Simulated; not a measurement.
# Neighbours in MgB₂C₂, shell by shell

MgB₂C₂ (space group Pnnm, No. 58), a = 4.641 Å, b = 7.269 Å and c = 2.774 Å. Cell and atoms were relaxed with PBE.

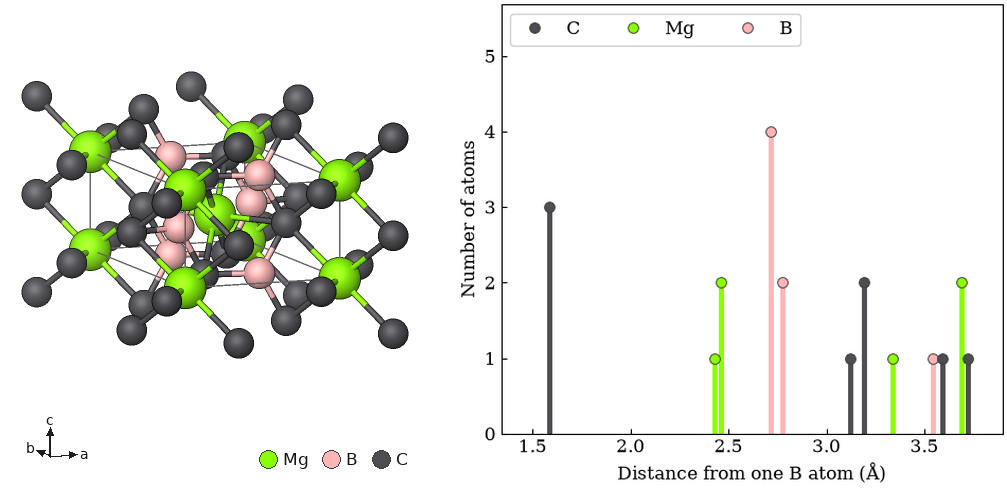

Counting outward from one B, the atoms come in shells: 3 C at 1.59 Å, 1 Mg at 2.43 Å, 2 Mg at 2.46 Å and 4 B at 2.72 Å. A pair distribution function has its peaks at these distances, each broadened by the atoms' motion. The nearest other B atoms lie 2.72 Å away, 1.71 times as far as the first shell.

```
distance (Å)  element  atoms
       1.588        C      3
       2.429       Mg      1
       2.463       Mg      2
       2.717        B      4
       2.774        B      2
       3.120        C      1
       3.191        C      2
       3.340       Mg      1
       3.546        B      1
       3.593        C      1
       3.687       Mg      2
       3.721        C      1
```

The run says nothing on whether this crystal structure is the stable one.

Run time: 60 s on 1 thread of Intel Xeon 6975P-C (Granite Rapids), shared host (cell relaxation, PBE, MgB2C2, 10 atoms, k-mesh 6×4×10, cutoff 420 eV).
